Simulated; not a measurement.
# LiF: band gap by functional

Griceite (LiF) in the cubic space group Fm3̄m, a = 4.028 Å. Every run used the same cell, in the unnamed code. The cell is the measured one.

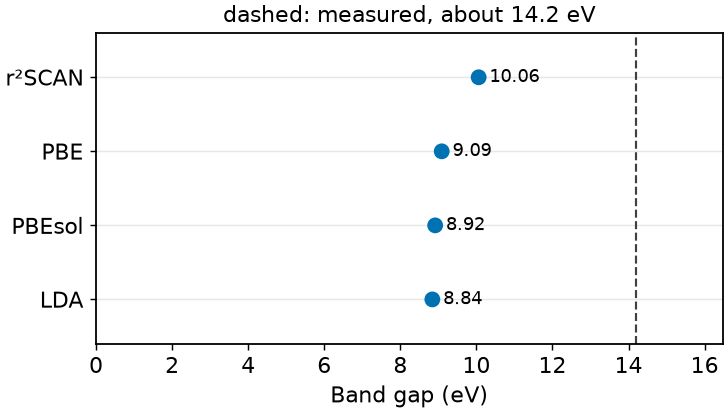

LDA gives the smallest gap, 8.84 eV, and r²SCAN the largest, 10.06 eV. Beside the measured gap of about 14.2 eV, LDA lies 38 % too low and r²SCAN 29 % too low.

Unless a measurement is named, the values are calculated.

Wall times in the study that this comes from, which may hold more runs than are used here (LDA, LiF, 2 atoms), all on 4 threads of Arm Neoverse V2, shared host:

| program | run | k-mesh | cutoff | dense mesh | runs | wall time |
| --- | --- | --- | --- | --- | --- | --- |
| unnamed code | SCF | 8×8×8 | 420 eV | – | 1 | 0.69 s |
| unnamed code | SCF | 10×10×10 | 420 eV | – | 2 | 0.29 to 0.42 s each |
| unnamed code | SCF, dense-mesh levels and bands, from a saved state | 10×10×10 | 420 eV | 24×24×24 | 2 | 0.86 to 0.96 s each |
| unnamed code | SCF and states at listed k-points, from a saved state | 10×10×10 | 420 eV | – | 6 | 0.31 to 0.44 s each |
| BoltzTraP2 | BoltzTraP2 interpolation and integration | – | – | 24×24×24 | 1 | 7 s |
| unnamed code | SCF and states at listed k-points | 8×8×8 | 420 eV | – | 12 | 0.29 to 0.91 s each |
| unnamed code | DFPT phonons | 10×10×10 | 420 eV | – | 1 | 2.9 s |
| unnamed code | cell relaxation | 10×10×10 | 420 eV | – | 1 | 2.5 s |
| unnamed code | SCF | 10×10×10 | 1142.9 eV | – | 1 | 0.64 s |
| unnamed code | SCF, dense-mesh levels and bands, from a saved state | 10×10×10 | 1142.9 eV | 24×24×24 | 1 | 2.8 s |
| unnamed code | SCF and states at listed k-points, from a saved state | 10×10×10 | 1142.9 eV | – | 3 | 0.61 to 1 s each |
